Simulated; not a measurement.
**AlF− (doublet): PBE, r2SCAN, PBE0, B3LYP, r2SCAN0, wB97M-V, B2PLYP, RPA-PBE over vertical spin and charge gaps, aug-cc-pVDZ**

How well do these functionals follow the top wave-function level for AlF− (doublet) over vertical spin and charge gaps?

Program: an electronic-structure code, Gaussian basis. Level of theory: aug-cc-pVDZ, all electrons in the functionals, frozen cores in the correlation of double hybrids and RPA. These are calculated values, not measurements.

The runs, in order: PBE, r2SCAN, PBE0, B3LYP, r2SCAN0, wB97M-V, B2PLYP, RPA-PBE, at charge -1, doublet; charge -1, quartet; charge 0, singlet; charge 0, triplet (not every functional at every point).

24 further runs of the same task are left out: 10 for a known fault of the program, 4 that didn't finish, 10 set aside as unsound or not needed. Runs told in other sessions of the task aren't counted.

## 1. What is computed

The geometry is a PBE0/def2-TZVPD stationary point (not a proven minimum).

2 atoms, charge -1, spin multiplicity 2.

Atoms are counted from 1 here; the program's logs count them from 0.

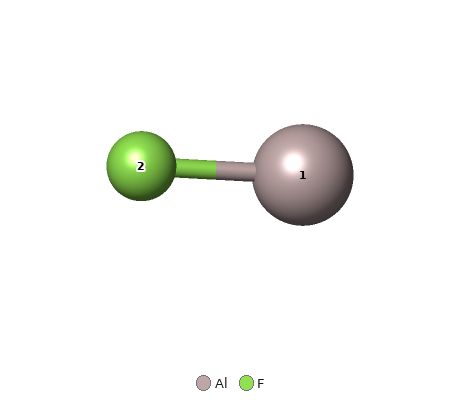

The geometry (aluminium light grey, fluorine green); atoms are numbered from 1 in the order of the file.

No dispersion term is added; wB97M-V holds VV10 nonlocal correlation. B3LYP takes the VWN-RPA correlation.

The geometry shown and the zero of energy belong to the point charge -1, doublet. The yardstick, UCCSDT(Q), and other wave-function levels (R restricted, U unrestricted, valence and pair active spaces) come from earlier runs.

## 2. PBE, charge -1, doublet

in.yaml reads:

```yaml
crystal:
  periodic: [false, false, false]
  atoms:
    - {symbol: Al, position_ang: [0.000000, 0.000000, 0.000000]}
    - {symbol: F, position_ang: [0.000000, 0.000000, 1.734200]}
basis:
  gaussian: {orbitals: aug-cc-pVDZ}
total_charge: -1
magnetization: {spin_polarized: true, initial_magnetization: 1}
hamiltonian: {xc: {name: PBE}}
output: {orbitals: {seedname: orbitals}}
```

Launch:

```
dft run in.yaml --threads 1 --pin off --events-out ev --progress --plain --max-ram 2393MiB
```

What it wrote, cut to the lines that bear on the results:

```text
Functional definition: PBE
  name "PBE"
  cite "Perdew, Burke & Ernzerhof, Phys. Rev. Lett. 77, 3865 (1996) doi:10.1103/PhysRevLett.77.3865"
  parent pbe
[...]
502 factors; their error is unknown
[...]
mean field -9309.51375326 eV, -342.1183202174 hartree, gradient 2.1e-5 eV, S^2 0.753026; 8 other end points of the search recorded, 0 dependent functions left out
reference -9309.51379263 eV, -342.1183216640 hartree; 12, 11 occupied and 38, 39 virtual orbitals, 502 factors
Total energy: -9309.51379263 eV, -342.1183216640 hartree
```

It took 2 s on 1 thread of Intel Xeon 6975P-C, shared host.

From the report: ⟨S²⟩ of the determinant 0.753 (pure doublet: 0.75).

## 3. PBE, charge -1, quartet

Edit in.yaml of step 2 so:

```diff
@@ -8,3 +8,3 @@
 total_charge: -1
-magnetization: {spin_polarized: true, initial_magnetization: 1}
+magnetization: {spin_polarized: true, initial_magnetization: 3}
 hamiltonian: {xc: {name: PBE}}
```

The command is unchanged.

What it wrote, cut to the lines that bear on the results:

```text
Functional definition: PBE
  name "PBE"
  cite "Perdew, Burke & Ernzerhof, Phys. Rev. Lett. 77, 3865 (1996) doi:10.1103/PhysRevLett.77.3865"
  parent pbe
[...]
502 factors; their error is unknown
[...]
mean field -9306.99783363 eV, -342.0258618761 hartree, gradient 1.4e-5 eV, S^2 3.750631; 5 other end points of the search recorded, 0 dependent functions left out
reference -9306.99787193 eV, -342.0258632838 hartree; 13, 10 occupied and 37, 40 virtual orbitals, 502 factors
Total energy: -9306.99787193 eV, -342.0258632838 hartree
```

Wall time 1.4 s (1 thread of Intel Xeon 6975P-C, shared host).

From the report: ⟨S²⟩ of the determinant 3.751 (pure quartet: 3.75).

From charge -1, doublet: +2.516 eV.

## 4. PBE, charge 0, singlet

Edit in.yaml of step 3 so:

```diff
@@ -7,4 +7,2 @@
   gaussian: {orbitals: aug-cc-pVDZ}
-total_charge: -1
-magnetization: {spin_polarized: true, initial_magnetization: 3}
 hamiltonian: {xc: {name: PBE}}
```

The command is unchanged.

What it wrote, cut to the lines that bear on the results:

```text
Functional definition: PBE
  name "PBE"
  cite "Perdew, Burke & Ernzerhof, Phys. Rev. Lett. 77, 3865 (1996) doi:10.1103/PhysRevLett.77.3865"
  parent pbe
[...]
502 factors; their error is unknown
[...]
mean field -9309.41664080 eV, -342.1147514001 hartree, gradient 3.7e-5 eV, S^2 0.000000; 0 other end points of the search recorded, 0 dependent functions left out
reference -9309.41667667 eV, -342.1147527184 hartree; 11, 11 occupied and 39, 39 virtual orbitals, 502 factors
Total energy: -9309.41667667 eV, -342.1147527184 hartree
```

Run time: 0.36 s. Hardware: 1 thread of Intel Xeon 6975P-C, shared host.

From charge -1, doublet: +0.097 eV.

## 5. PBE, charge 0, triplet

Edit in.yaml of step 4 so:

```diff
@@ -7,2 +7,3 @@
   gaussian: {orbitals: aug-cc-pVDZ}
+magnetization: {spin_polarized: true, initial_magnetization: 2}
 hamiltonian: {xc: {name: PBE}}
```

The command is unchanged.

What it wrote, cut to the lines that bear on the results:

```text
Functional definition: PBE
  name "PBE"
  cite "Perdew, Burke & Ernzerhof, Phys. Rev. Lett. 77, 3865 (1996) doi:10.1103/PhysRevLett.77.3865"
  parent pbe
[...]
502 factors; their error is unknown
[...]
mean field -9306.20068123 eV, -341.9965670658 hartree, gradient 5.6e-5 eV, S^2 2.000915; 1 other end points of the search recorded, 0 dependent functions left out
reference -9306.20074428 eV, -341.9965693828 hartree; 12, 10 occupied and 38, 40 virtual orbitals, 502 factors
Total energy: -9306.20074428 eV, -341.9965693828 hartree
```

Run time: 0.69 s. Hardware: 1 thread of Intel Xeon 6975P-C, shared host.

From the report: ⟨S²⟩ of the determinant 2.001 (pure triplet: 2.00).

From charge -1, doublet: +3.313 eV.

## 6. r2SCAN, charge -1, doublet

in.yaml reads:

```yaml
crystal:
  periodic: [false, false, false]
  atoms:
    - {symbol: Al, position_ang: [0.000000, 0.000000, 0.000000]}
    - {symbol: F, position_ang: [0.000000, 0.000000, 1.734200]}
basis:
  gaussian: {orbitals: aug-cc-pVDZ}
total_charge: -1
magnetization: {spin_polarized: true, initial_magnetization: 1}
hamiltonian: {xc: {name: r2SCAN}}
output: {forces: true}
```

The command is unchanged.

What it wrote, cut to the lines that bear on the results:

```text
Functional definition: r2SCAN
  name "r2SCAN"
  cite "Furness, Kaplan, Ning, Perdew & Sun, J. Phys. Chem. Lett. 11, 8208 (2020) doi:10.1021/acs.jpclett.0c02405"
  cite "Furness, Kaplan, Ning, Perdew & Sun, J. Phys. Chem. Lett. 11, 9248 (2020) doi:10.1021/acs.jpclett.0c03077"
  parent r2scan
[...]
502 factors; their error is unknown
[...]
mean field -9313.78555629 eV, -342.2753060832 hartree, gradient 2.7e-5 eV, S^2 0.756951; 10 other end points of the search recorded, 0 dependent functions left out
[...]
reference -9313.78563526 eV, -342.2753089852 hartree; 12, 11 occupied and 38, 39 virtual orbitals, 502 factors
Total energy: -9313.78563526 eV, -342.2753089852 hartree
Atom 0 at     0.000000     0.000000     0.000000 Å, force    -0.000000    -0.000000    -0.130812 eV/Å
Atom 1 at     0.000000     0.000000     1.734200 Å, force     0.000000     0.000000     0.130812 eV/Å
Dipole moment:    -0.000000    -0.000000     0.541001 e Å
```

Run time: 4.7 s. Hardware: 1 thread of Intel Xeon 6975P-C, shared host.

From the report: ⟨S²⟩ of the determinant 0.757 (pure doublet: 0.75).

## 7. r2SCAN, charge -1, quartet

Edit in.yaml of step 6 so:

```diff
@@ -8,3 +8,3 @@
 total_charge: -1
-magnetization: {spin_polarized: true, initial_magnetization: 1}
+magnetization: {spin_polarized: true, initial_magnetization: 3}
 hamiltonian: {xc: {name: r2SCAN}}
```

Same command.

What it wrote, cut to the lines that bear on the results:

```text
Functional definition: r2SCAN
  name "r2SCAN"
  cite "Furness, Kaplan, Ning, Perdew & Sun, J. Phys. Chem. Lett. 11, 8208 (2020) doi:10.1021/acs.jpclett.0c02405"
  cite "Furness, Kaplan, Ning, Perdew & Sun, J. Phys. Chem. Lett. 11, 9248 (2020) doi:10.1021/acs.jpclett.0c03077"
  parent r2scan
[...]
502 factors; their error is unknown
[...]
mean field -9311.55135415 eV, -342.1932006689 hartree, gradient 8.9e-6 eV, S^2 3.751164; 5 other end points of the search recorded, 0 dependent functions left out
[...]
reference -9311.55142751 eV, -342.1932033648 hartree; 13, 10 occupied and 37, 40 virtual orbitals, 502 factors
Total energy: -9311.55142751 eV, -342.1932033648 hartree
Atom 0 at     0.000000     0.000000     0.000000 Å, force    -0.000000    -0.000000    -0.078827 eV/Å
Atom 1 at     0.000000     0.000000     1.734200 Å, force     0.000000     0.000000     0.078827 eV/Å
Dipole moment:     0.000000    -0.000000     0.498975 e Å
```

It took 3.5 s on 1 thread of Intel Xeon 6975P-C, shared host.

From the report: ⟨S²⟩ of the determinant 3.751 (pure quartet: 3.75).

From charge -1, doublet: +2.234 eV.

## 8. r2SCAN, charge 0, singlet

Edit in.yaml of step 7 so:

```diff
@@ -7,4 +7,2 @@
   gaussian: {orbitals: aug-cc-pVDZ}
-total_charge: -1
-magnetization: {spin_polarized: true, initial_magnetization: 3}
 hamiltonian: {xc: {name: r2SCAN}}
```

Launched as before.

What it wrote, cut to the lines that bear on the results:

```text
Functional definition: r2SCAN
  name "r2SCAN"
  cite "Furness, Kaplan, Ning, Perdew & Sun, J. Phys. Chem. Lett. 11, 8208 (2020) doi:10.1021/acs.jpclett.0c02405"
  cite "Furness, Kaplan, Ning, Perdew & Sun, J. Phys. Chem. Lett. 11, 9248 (2020) doi:10.1021/acs.jpclett.0c03077"
  parent r2scan
[...]
502 factors; their error is unknown
[...]
mean field -9313.66491362 eV, -342.2708725467 hartree, gradient 5.3e-5 eV, S^2 0.000000; 0 other end points of the search recorded, 0 dependent functions left out
[...]
reference -9313.66492337 eV, -342.2708729051 hartree; 11, 11 occupied and 39, 39 virtual orbitals, 502 factors
Total energy: -9313.66492337 eV, -342.2708729051 hartree
Atom 0 at     0.000000     0.000000     0.000000 Å, force    -0.000000    -0.000000     0.816038 eV/Å
Atom 1 at     0.000000     0.000000     1.734200 Å, force     0.000000     0.000000    -0.816038 eV/Å
Dipole moment:    -0.000000    -0.000000    -0.356669 e Å
```

Run time: 0.75 s. Hardware: 1 thread of Intel Xeon 6975P-C, shared host.

From charge -1, doublet: +0.121 eV.

## 9. r2SCAN, charge 0, triplet

Edit in.yaml of step 8 so:

```diff
@@ -7,3 +7,3 @@
   gaussian: {orbitals: aug-cc-pVDZ}
+magnetization: {spin_polarized: true, initial_magnetization: 2}
 hamiltonian: {xc: {name: r2SCAN}}
-output: {forces: true}
```

Same command.

What it wrote, cut to the lines that bear on the results:

```text
Functional definition: r2SCAN
  name "r2SCAN"
  cite "Furness, Kaplan, Ning, Perdew & Sun, J. Phys. Chem. Lett. 11, 8208 (2020) doi:10.1021/acs.jpclett.0c02405"
  cite "Furness, Kaplan, Ning, Perdew & Sun, J. Phys. Chem. Lett. 11, 9248 (2020) doi:10.1021/acs.jpclett.0c03077"
  parent r2scan
[...]
502 factors; their error is unknown
[...]
mean field -9310.69258935 eV, -342.1616416446 hartree, gradient 1.4e-5 eV, S^2 2.001477; 3 other end points of the search recorded, 0 dependent functions left out
reference -9310.69260994 eV, -342.1616424012 hartree; 12, 10 occupied and 38, 40 virtual orbitals, 502 factors
Total energy: -9310.69260994 eV, -342.1616424012 hartree
```

Wall time 1.5 s (1 thread of Intel Xeon 6975P-C, shared host).

From the report: ⟨S²⟩ of the determinant 2.001 (pure triplet: 2.00).

From charge -1, doublet: +3.093 eV.

## 10. PBE0, charge -1, doublet

in.yaml reads:

```yaml
crystal:
  periodic: [false, false, false]
  atoms:
    - {symbol: Al, position_ang: [0.000000, 0.000000, 0.000000]}
    - {symbol: F, position_ang: [0.000000, 0.000000, 1.734200]}
basis:
  gaussian: {orbitals: aug-cc-pVDZ}
total_charge: -1
magnetization: {spin_polarized: true, initial_magnetization: 1}
hamiltonian: {xc: {name: PBE0}}
output: {forces: true, orbitals: {seedname: orbitals}}
```

The command is unchanged.

What it wrote, cut to the lines that bear on the results:

```text
Functional definition: PBE0
  name "PBE0"
  cite "Adamo & Barone, J. Chem. Phys. 110, 6158 (1999) doi:10.1063/1.478522"
  cite "Perdew, Burke & Ernzerhof, Phys. Rev. Lett. 77, 3865 (1996) doi:10.1103/PhysRevLett.77.3865"
  parent pbe
[...]
482 factors; integrals over basis functions are off by at most 6.1e-4 eV
[...]
mean field -9310.02668020 eV, -342.1371699346 hartree, gradient 7.2e-6 eV, S^2 0.754861; 8 other end points of the search recorded, 0 dependent functions left out
[...]
reference -9310.02671132 eV, -342.1371710783 hartree; 12, 11 occupied and 38, 39 virtual orbitals, 482 factors
Total energy: -9310.02671132 eV, -342.1371710783 hartree
Atom 0 at     0.000000     0.000000     0.000000 Å, force    -0.000000    -0.000000    -0.171214 eV/Å
Atom 1 at     0.000000     0.000000     1.734200 Å, force     0.000000     0.000000     0.171214 eV/Å
Dipole moment:     0.000000    -0.000000     0.517793 e Å
```

Run time: 2.3 s. Hardware: 1 thread of Intel Xeon 6975P-C, shared host.

From the report: ⟨S²⟩ of the determinant 0.755 (pure doublet: 0.75).

## 11. PBE0, charge -1, quartet

Edit in.yaml of step 10 so:

```diff
@@ -8,3 +8,3 @@
 total_charge: -1
-magnetization: {spin_polarized: true, initial_magnetization: 1}
+magnetization: {spin_polarized: true, initial_magnetization: 3}
 hamiltonian: {xc: {name: PBE0}}
```

Same command.

What it wrote, cut to the lines that bear on the results:

```text
Functional definition: PBE0
  name "PBE0"
  cite "Adamo & Barone, J. Chem. Phys. 110, 6158 (1999) doi:10.1063/1.478522"
  cite "Perdew, Burke & Ernzerhof, Phys. Rev. Lett. 77, 3865 (1996) doi:10.1103/PhysRevLett.77.3865"
  parent pbe
[...]
482 factors; integrals over basis functions are off by at most 6.1e-4 eV
[...]
mean field -9307.59377261 eV, -342.0477622299 hartree, gradient 2.8e-5 eV, S^2 3.750579; 2 other end points of the search recorded, 0 dependent functions left out
[...]
reference -9307.59380367 eV, -342.0477633713 hartree; 13, 10 occupied and 37, 40 virtual orbitals, 482 factors
Total energy: -9307.59380367 eV, -342.0477633713 hartree
Atom 0 at     0.000000     0.000000     0.000000 Å, force    -0.000000    -0.000000    -0.072562 eV/Å
Atom 1 at     0.000000     0.000000     1.734200 Å, force     0.000000     0.000000     0.072562 eV/Å
Dipole moment:     0.000000    -0.000000     0.501789 e Å
```

It took 0.87 s on 1 thread of Intel Xeon 6975P-C, shared host.

From the report: ⟨S²⟩ of the determinant 3.751 (pure quartet: 3.75).

From charge -1, doublet: +2.433 eV.

## 12. PBE0, charge 0, singlet

Edit in.yaml of step 11 so:

```diff
@@ -7,4 +7,2 @@
   gaussian: {orbitals: aug-cc-pVDZ}
-total_charge: -1
-magnetization: {spin_polarized: true, initial_magnetization: 3}
 hamiltonian: {xc: {name: PBE0}}
```

Same command.

What it wrote, cut to the lines that bear on the results:

```text
Functional definition: PBE0
  name "PBE0"
  cite "Adamo & Barone, J. Chem. Phys. 110, 6158 (1999) doi:10.1063/1.478522"
  cite "Perdew, Burke & Ernzerhof, Phys. Rev. Lett. 77, 3865 (1996) doi:10.1103/PhysRevLett.77.3865"
  parent pbe
[...]
482 factors; integrals over basis functions are off by at most 6.1e-4 eV
[...]
mean field -9309.95109608 eV, -342.1343922694 hartree, gradient 2.5e-5 eV, S^2 0.000000; 0 other end points of the search recorded, 0 dependent functions left out
[...]
reference -9309.95112012 eV, -342.1343931530 hartree; 11, 11 occupied and 39, 39 virtual orbitals, 482 factors
Total energy: -9309.95112012 eV, -342.1343931530 hartree
Atom 0 at     0.000000     0.000000     0.000000 Å, force    -0.000000     0.000000     0.780720 eV/Å
Atom 1 at     0.000000     0.000000     1.734200 Å, force     0.000000     0.000000    -0.780720 eV/Å
Dipole moment:    -0.000000    -0.000000    -0.388842 e Å
```

Wall time 0.51 s (1 thread of Intel Xeon 6975P-C, shared host).

From charge -1, doublet: +0.076 eV.

[end of part 1 of 3]
